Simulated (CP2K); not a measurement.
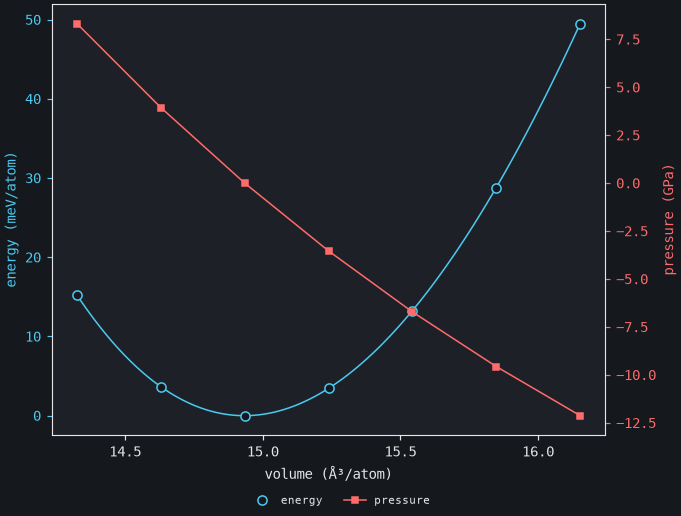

Plotted: energy and pressure against volume for Ti₂Rh, space group I4/mmm (No. 139).

Cell as given: a = 5.361 Å, b = 5.361 Å, c = 5.361 Å, α = 146.93°, β = 146.93°, γ = 47.47°; 3 atoms.

Calculation (CP2K 2026.2): DFT in Gaussian orbitals with a plane-wave density, no spin polarisation; energies at scaled volumes of the given cell, shape and fractions fixed, counted from the fit's minimum, third-order Birch-Murnaghan fit. Level: PBEsol.

k mesh 12×12×12; occupations Fermi–Dirac; smearing width 0.05 eV; potentials GTH PBE with UZH TZVP basis; density cutoff 6123 eV; program settings ngrids 4, basis sets Rh TZVP-MOLOPT-PBE-GTH-q17, basis sets Ti TZVP-MOLOPT-PBE-GTH-q12, cutoff ry 450 Ry, rel cutoff ry 60 Ry.

> Give the fitted equation-of-state parameters.

A third-order Birch–Murnaghan fit gives V0 = 14.93 Å³/atom, B0 = 183 GPa and B′ = 4.3.

> What does the pressure do across the range?

It falls from 8.32 GPa at volume 14.32 Å³/atom to −12.13 GPa at 16.15 Å³/atom, and changes sign near 14.93 Å³/atom.

Note: shape and atomic fractions are frozen while scaling, which makes layered, chain and framework solids too stiff.

Timing: the PBEsol equation of state behind this (3 atoms in its input) took 42 min of wall time on one thread of Arm Neoverse V1. The host was shared with other jobs, which can slow a run.
